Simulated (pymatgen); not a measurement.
# Rb₂MoS₄: powder lines of still and of vibrating atoms

Rb₂MoS₄ (space group Pnma, No. 62); a = 9.660 Å, b = 7.035 Å and c = 12.436 Å. The lines were computed for Co Kα₁ radiation (1.7890 Å) by kinematic theory, once with the atoms at rest and then with B factors that average 0.47 Å², 0.93 Å² and 1.87 Å². Each pattern is scaled to its strongest line; the right panel compares each line with its height for atoms at rest, relative to the line at the lowest angle.

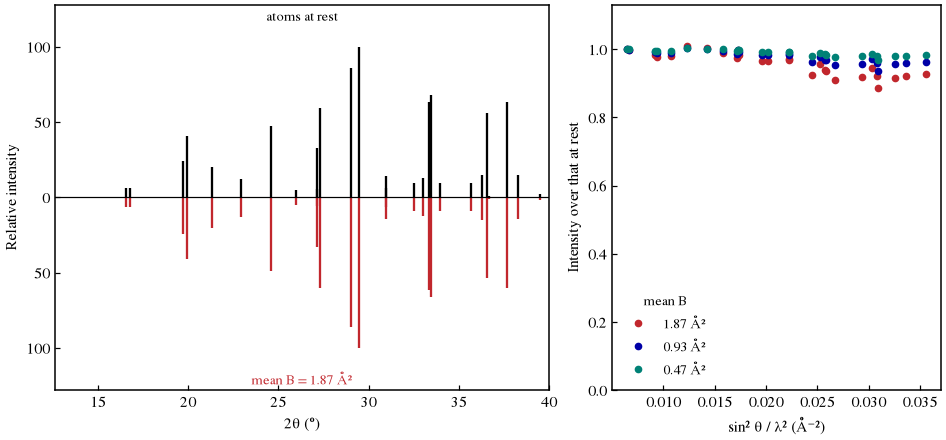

Thermal motion leaves every line where it is and weakens it by exp(−2B sin² θ/λ²), the more the higher the angle. (312) at 39.47°, the line at the highest angle that all runs share, keeps 93 % of its intensity when B averages 1.87 Å², measured against (002) at 16.54°. The formula with that mean B gives 90 %. The difference comes from the atoms' unlike B factors, which weigh differently in each line.

Measured cost of the runs behind these results (pymatgen, X-ray powder pattern, Rb2MoS4): 4 runs, 1.2 s each, on 1 thread of Arm Neoverse V2, shared host.
